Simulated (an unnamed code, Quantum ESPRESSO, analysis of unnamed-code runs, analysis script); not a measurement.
# Where C_N puts its levels in AlN (P6_3mc) (Quantum ESPRESSO)

At which Fermi levels does C_N in AlN (P6_3mc) change its charge? Model: a cell of 72 host atoms with 1 N taken out and 1 C put in.

Method: Quantum ESPRESSO plane-wave DFT, LDA, GBRV 1.5 LDA potentials, in Quantum ESPRESSO 7.5.

### Step 1. Starting point

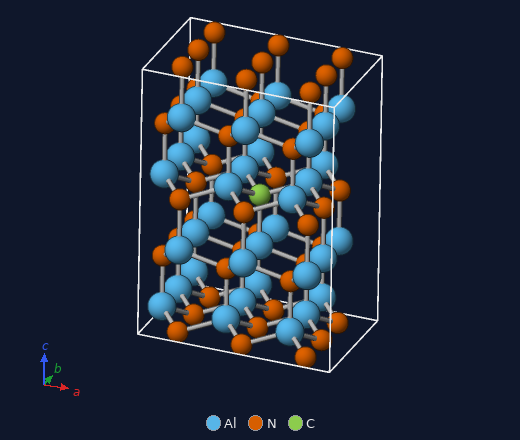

The cell as given, slightly off an axis (aluminium blue, nitrogen orange, carbon green). Some periodic images of atoms are drawn too.

The cell holds 72 atoms: 36 Al, 35 N and 1 C. Cell: a = 9.267 Å, b = 9.267 Å, c = 9.886 Å, α = 90.0°, β = 90.0°, γ = 120.0°. It derives from AlN (space group P6_3mc). Nearest the centre at fractional (0.556, 0.444, 0.440): C35 at 0.00 Å, Al26 at 1.88 Å, Al58 at 1.88 Å, Al34 at 1.88 Å, Al33 at 1.89 Å, N28 at 3.05 Å, N32 at 3.05 Å, N60 at 3.05 Å.

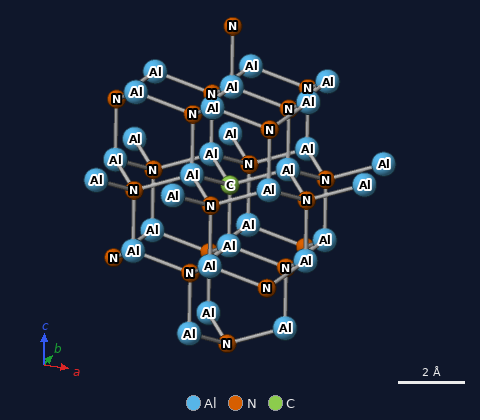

The atoms within 5 Å of the centre.

As a file:

```
CELL_PARAMETERS angstrom
9.26655 0.00000 0.00000
-4.63327 8.02507 0.00000
0.00000 0.00000 9.88609
ATOMIC_POSITIONS crystal
Al 0.22222 0.11111 0.24950
Al 0.11111 0.22222 0.49950
N 0.22222 0.11111 0.44050
N 0.11111 0.22222 0.19050
Al 0.22222 0.11111 0.74950
Al 0.11111 0.22222 0.99950
N 0.22222 0.11111 0.94050
N 0.11111 0.22222 0.69050
Al 0.22222 0.44444 0.24950
Al 0.11111 0.55556 0.49950
N 0.22222 0.44444 0.44050
N 0.11111 0.55556 0.19050
Al 0.22222 0.44444 0.74950
Al 0.11111 0.55556 0.99950
N 0.22222 0.44444 0.94050
N 0.11111 0.55556 0.69050
Al 0.22222 0.77778 0.24950
Al 0.11111 0.88889 0.49950
N 0.22222 0.77778 0.44050
N 0.11111 0.88889 0.19050
Al 0.22222 0.77778 0.74950
Al 0.11111 0.88889 0.99950
N 0.22222 0.77778 0.94050
N 0.11111 0.88889 0.69050
Al 0.55556 0.11111 0.24950
Al 0.44444 0.22222 0.49950
N 0.55556 0.11111 0.44050
N 0.44444 0.22222 0.19050
Al 0.55556 0.11111 0.74950
Al 0.44444 0.22222 0.99950
N 0.55556 0.11111 0.94050
N 0.44444 0.22222 0.69050
Al 0.55556 0.44444 0.24950
Al 0.44444 0.55556 0.49950
C 0.55556 0.44444 0.44050
N 0.44444 0.55556 0.19050
Al 0.55556 0.44444 0.74950
Al 0.44444 0.55556 0.99950
N 0.55556 0.44444 0.94050
N 0.44444 0.55556 0.69050
Al 0.55556 0.77778 0.24950
Al 0.44444 0.88889 0.49950
N 0.55556 0.77778 0.44050
N 0.44444 0.88889 0.19050
Al 0.55556 0.77778 0.74950
Al 0.44444 0.88889 0.99950
N 0.55556 0.77778 0.94050
N 0.44444 0.88889 0.69050
Al 0.88889 0.11111 0.24950
Al 0.77778 0.22222 0.49950
N 0.88889 0.11111 0.44050
N 0.77778 0.22222 0.19050
Al 0.88889 0.11111 0.74950
Al 0.77778 0.22222 0.99950
N 0.88889 0.11111 0.94050
N 0.77778 0.22222 0.69050
Al 0.88889 0.44444 0.24950
Al 0.77778 0.55556 0.49950
N 0.88889 0.44444 0.44050
N 0.77778 0.55556 0.19050
Al 0.88889 0.44444 0.74950
Al 0.77778 0.55556 0.99950
N 0.88889 0.44444 0.94050
N 0.77778 0.55556 0.69050
Al 0.88889 0.77778 0.24950
Al 0.77778 0.88889 0.49950
N 0.88889 0.77778 0.44050
N 0.77778 0.88889 0.19050
Al 0.88889 0.77778 0.74950
Al 0.77778 0.88889 0.99950
N 0.88889 0.77778 0.94050
N 0.77778 0.88889 0.69050
```

Screening for the image-charge correction: ε∞ = (4.48, 4.48, 4.71), ε0 = (8.13, 8.13, 9.66), computed on the host (DFPT, PBEsol (unnamed code)).

The cell's shortest repeat is 9.3 Å.

### Step 2. Quantum ESPRESSO: the charge states

Each charge needs its own total energy at its own relaxed structure. Quantum ESPRESSO starts from the structures that the unnamed code relaxed in the same cell. A uniform background keeps charged cells neutral.

Method: Quantum ESPRESSO plane-wave DFT, LDA, GBRV 1.5 LDA potentials. One state in full; the table below says how the others differ.

The input, pw.in:

```
&CONTROL
  calculation = 'relax'
  prefix = 'pwscf'
  outdir = './tmp'
  pseudo_dir = './pseudo'
  tprnfor = .true.
  disk_io = 'low'
  nstep = 70
  forc_conv_thr = 0.00078
  etot_conv_thr = 0.0001
/
&SYSTEM
  ibrav = 0
  nat = 72
  ntyp = 3
  ecutwfc = 40
  ecutrho = 324
  nbnd = 148
  occupations = 'fixed'
  tot_charge = -1
  nosym = .true.
/
&ELECTRONS
  conv_thr = 7d-08
  electron_maxstep = 100
  mixing_beta = 0.5
/
&IONS
  ion_dynamics = 'bfgs'
/
ATOMIC_SPECIES
Al    26.9815 al_lda_v1.uspp.F.UPF
N     14.0070 n_lda_v1.2.uspp.F.UPF
C     12.0110 c_lda_v1.2.uspp.F.UPF
CELL_PARAMETERS angstrom
   9.2665478325    0.0000000855    0.0000000000
  -4.6332739902    8.0250657855    0.0000000000
   0.0000000000    0.0000000000    9.8860872122
ATOMIC_POSITIONS crystal
Al     0.2244808790    0.1120118861    0.2503510719
Al     0.1133723462    0.2232522575    0.4989594771
[... 23 atom lines left out ...]
Al     0.4451687132    0.2223659063    0.5004603923
[... 1 atom line left out ...]
N      0.4446230565    0.2207850524    0.1864551164
[... 3 atom lines left out ...]
N      0.4433648963    0.2181981530    0.6934692884
Al     0.5562578277    0.4446454488    0.2512586018
Al     0.4449974008    0.5559467363    0.5004329443
C      0.5560414984    0.4448614925    0.4428772359
N      0.4446498529    0.5563330329    0.1864901581
Al     0.5562848146    0.4446565889    0.7426917237
[... 2 atom lines left out ...]
N      0.4433148849    0.5575908214    0.6934312006
[... 17 atom lines left out ...]
Al     0.7785504824    0.5557721360    0.5004347833
[... 1 atom line left out ...]
N      0.7801422013    0.5562794461    0.1864643216
[... 3 atom lines left out ...]
N      0.7827576906    0.5576186051    0.6934544688
[... 7 atom lines left out ...]
N      0.7786298068    0.8888775916    0.6904278004
K_POINTS crystal
1
0.25 0.25 0.25 1.0
```

The input, pp_potential.in:

```
&INPUTPP
  prefix = 'pwscf'
  outdir = './tmp'
  filplot = 'potential.dat'
  plot_num = 11
/
&PLOT
  nfile = 1
  filepp(1) = 'potential.dat'
  iflag = 3
  output_format = 6
  fileout = 'potential.cube'
/
```

On the command line:

```console
> OMP_NUM_THREADS=1 mpirun -n 2 pw.x -in pw.in > pw.out
> OMP_NUM_THREADS=1 mpirun -n 2 pp.x -in pp_potential.in > pp_potential.out
```

The log of the run:

```text
[shortened: banners, details of potentials and solvers, and blank lines are left out]
     bravais-lattice index     =            0
     lattice parameter (alat)  =      17.5112  a.u.
     unit-cell volume          =    4961.2100 (a.u.)^3
     number of atoms/cell      =           72
     number of atomic types    =            3
     number of electrons       =       288.00
     number of Kohn-Sham states=          148
     kinetic-energy cutoff     =      40.0000  Ry
     charge density cutoff     =     324.0000  Ry
     scf convergence threshold =      7.0E-08
     mixing beta               =       0.5000
     number of iterations used =            8  plain     mixing
     energy convergence thresh.=      1.0E-04
     force convergence thresh. =      7.8E-04
     Exchange-correlation= SLA  PZ   NOGX NOGC
                           (   1   1   0   0   0   0   0)
     nstep                     =           70
     crystal axes: (cart. coord. in units of alat)
               a(1) = (   1.000000   0.000000   0.000000 )
               a(2) = (  -0.500000   0.866025   0.000000 )
               a(3) = (   0.000000   0.000000   1.066858 )
     PseudoPot. # 1 for Al read from file:
     al_lda_v1.uspp.F.UPF
     Pseudo is Ultrasoft + core correction, Zval =  3.0
[...]
PseudoPot. # 2 for N  read from file:
     n_lda_v1.2.uspp.F.UPF
     Pseudo is Ultrasoft + core correction, Zval =  5.0
     PseudoPot. # 3 for C  read from file:
     c_lda_v1.2.uspp.F.UPF
     Pseudo is Ultrasoft + core correction, Zval =  4.0
     atomic species   valence    mass     pseudopotential
     Al                3.00    26.98150     Al( 1.00)
     N                 5.00    14.00700     N ( 1.00)
     C                 4.00    12.01100     C ( 1.00)
     No symmetry found
     site n.     atom                  positions (alat units)
         1        Al     tau(   1) = (   0.1684749   0.0970051   0.2670889  )
[...]
number of k points=     1
                       cart. coord. in units 2pi/alat
        k(    1) = (   0.2500000   0.4330127   0.2343330), wk =   2.0000000
     Dense  grid:   488579 G-vectors     FFT dimensions: ( 108, 108, 108)
     Smooth grid:   169533 G-vectors     FFT dimensions: (  72,  72,  75)
     starting charge     286.9208, renormalised to     288.0000
     Self-consistent Calculation
     iteration #  1     ecut=    40.00 Ry     beta= 0.50
     total energy              =    -956.89712973 Ry
     estimated scf accuracy    <      21.35158477 Ry
     iteration #  2     ecut=    40.00 Ry     beta= 0.50
[...]
total energy              =    -963.34005598 Ry
     estimated scf accuracy    <       0.00000012 Ry
     iteration # 13     ecut=    40.00 Ry     beta= 0.50
[...]
k = 0.2500 0.4330 0.2343 ( 21203 PWs)   bands (ev):
    -7.8654  -7.5565  -7.4644  -7.3709  -7.1048  -6.9663  -6.6387  -6.6115
[...]
highest occupied, lowest unoccupied level (ev):     7.7418   12.2532
!    total energy              =    -963.34005594 Ry
     estimated scf accuracy    <          6.5E-09 Ry
[...]
convergence has been achieved in  13 iterations
     Forces acting on atoms (cartesian axes, Ry/au):
     atom    1 type  1   force =     0.00006255   -0.00007670    0.00008329
[...]
Total force =     0.002691     Total SCF correction =     0.000057
[...]
bfgs converged in   1 scf cycles and   0 bfgs steps
[...]
End of BFGS Geometry Optimization
     Final energy             =    -963.3400559360 Ry
[...]
ATOMIC_POSITIONS (crystal)
Al               0.2244808790        0.1120118861        0.2503510719
[...]
JOB DONE.
```

Run time: 2.2 min. Hardware: 2 MPI ranks of Arm Neoverse V1, shared host; peak memory 1.2 GiB; 4.4 min of CPU time.

The runs, on 2 MPI ranks of Arm Neoverse V1, shared host:

```tsv
charge	moment held (μB)	k-points	occupations	outcome	force calls	largest force component (eV/Å)	time
−1	no spin	one point at (¼, ¼, ¼)	fixed	converged	1	0.015	2.2 min
+1	no spin	one point at (¼, ¼, ¼)	fixed	converged	4	0.019	6.7 min
0	1	one point at (¼, ¼, ¼)	fixed	converged	3	0.0058	8.1 min
```

### Step 3. Corrections and levels

A charged cell interacts with its periodic copies and the background. The energy of a point charge, screened by the host's static dielectric constant, removes the leading part. The potential at far atoms (Gaussian weight of 0.7 Å), less the host's and less the model's, gives a shift, which enters times the charge.

The host is the defect-free supercell at the same k-points; band edges come from the unit cell, dense mesh. Chemical potentials: Al (fcc), C (diamond) and N (N2 molecule), in the same program.

Quantum ESPRESSO, by state, in eV:

```tsv
charge	moment (μB)	energy over the host, electrons at the valence top	point-charge term	shift at far sites	its spread	correction
−1	0	123.225	0.265	0.001	0.033	0.264
0	1	122.635	0.000	-0.038	0.025	0.000
+1	0	122.585	0.265	-0.102	0.056	0.163
```

Potentials at atomic sites for charge −1, some of the atoms:

```tsv
atom	distance from the model charge, at the starting site (Å)	potential less the host's (eV)	point-charge model (eV)
Al33	1.871	0.579	0.431
N36	3.083	0.120	0.067
N64	3.095	0.009	0.064
N59	3.115	0.057	0.048
Al1	3.603	-0.020	-0.008
Al57	3.613	-0.022	-0.009
N52	4.342	-0.062	-0.065
Al29	4.353	-0.103	-0.065
Al62	4.731	-0.041	-0.063
N12	5.319	-0.051	-0.087
N24	5.327	-0.117	-0.087
Al54	5.628	-0.142	-0.113
N31	5.832	-0.119	-0.105
Al21	6.160	-0.142	-0.111
N55	7.280	-0.123	-0.132
```

Levels between the charges obtained, the lowest state of each, in eV from the valence top:

```tsv
level	corrected	uncorrected
(+1/0)	-0.113	0.051
(0/−1)	0.854	0.590
```

Limit set by the element alone; other compounds of these elements are not counted. Chemical potentials from the elements' reference states: Al 0.00 eV, N -3.44 eV, C 0.00 eV. Formation energy by charge state (Al-rich; gap 4.39 eV):

```tsv
charge	at valence top (eV)	at conduction bottom (eV)	correction included (eV)
+1	2.34	6.73	0.16
0	2.23	2.23	0.00
−1	3.08	-1.31	0.26
```

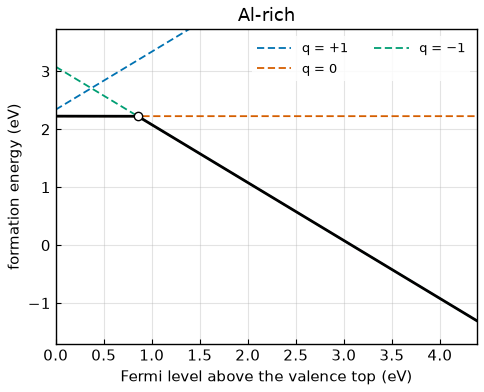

Formation energy against Fermi level; the thick line follows the lowest charge state and circles mark the transition levels.

Limit set by the element alone; other compounds of these elements are not counted. Chemical potentials from the elements' reference states: N 0.00 eV, Al -3.44 eV, C 0.00 eV. Formation energy by charge state (N-rich; gap 4.39 eV):

```tsv
charge	at valence top (eV)	at conduction bottom (eV)	correction included (eV)
+1	5.77	10.16	0.16
0	5.66	5.66	0.00
−1	6.52	2.13	0.26
```

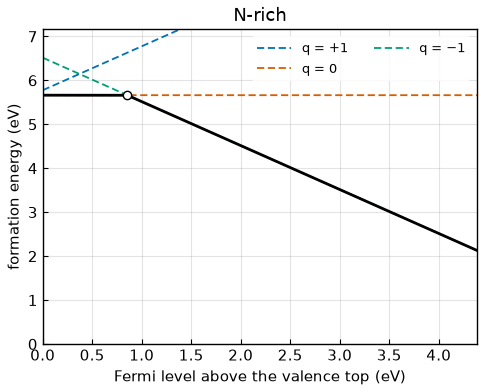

Formation energy against Fermi level; the thick line follows the lowest charge state and circles mark the transition levels.

### Step 4. Summary of results

```
gap of the host                                                                                             : 4.39 eV
level (0/minus 1)                                                                                           : 0.85 eV above the valence top
formation energy at charge 0, Fermi level at the valence top, the exchanged atoms from their elements       : 5.66 eV
formation energy at charge minus 1, Fermi level at the valence top, the exchanged atoms from their elements : 6.52 eV
```

In words: With Quantum ESPRESSO, C_N has (0/−1) at 0.85 eV above the valence top, in a gap of 4.39 eV (charges −1 to +1 were run). The largest correction, 0.264 eV at charge −1, is 0.265 eV from the point charge and -0.001 eV from the shift. Of the steps between neighbouring charges, (+1/0) (-0.11 eV) lies outside the gap. Where such a step puts a carrier into a host band, it costs more at these k-points than at the band edge (no band-filling term is applied), and its value means little; where the carrier stays bound, the too small gap or a large relaxation puts the step outside. At this k-point the host supercell misses the unit cell's energy on a dense mesh by 0.016 eV an atom, so the levels may move on a mesh. At charge +1 filled and empty levels lie within 0.3 eV and only the state without spin was run, so a spin-aligned state could be lower. Under Al-rich conditions the lowest formation energy of the charges run is negative for Fermi levels from 3.08 to 4.39 eV. The foreign element is taken from its own standard phase; compounds that it forms with the host's elements would lower its chemical potential, for oxides and fluorides by several eV, and raise these energies as much. The elemental reference is the N2 molecule, taken at 0 K, with no correction of the binding and no zero-point energy. What this leaves open: one k-point off the zone centre stands for the whole zone; LDA makes the gap too small and tends to spread out bound carriers.

[Logs are printed without paths, hosts, clocks, repeated set-up lines and the standing remarks that a program may print on its own settings, such as how far it seeks lower states.]

[Hosts, paths, dates, database ids (printed as entryN), source tags and the programs' standing remarks are cut or masked in the printed files.]

[Where a table of states has a column of steps, it counts the stored structures, which are thinned; the runs took as many ionic steps or more.]

[For some hosts the program warned that the k-mesh of the response run may be too coarse for force constants and the static dielectric constant; such warnings are not shown here.]
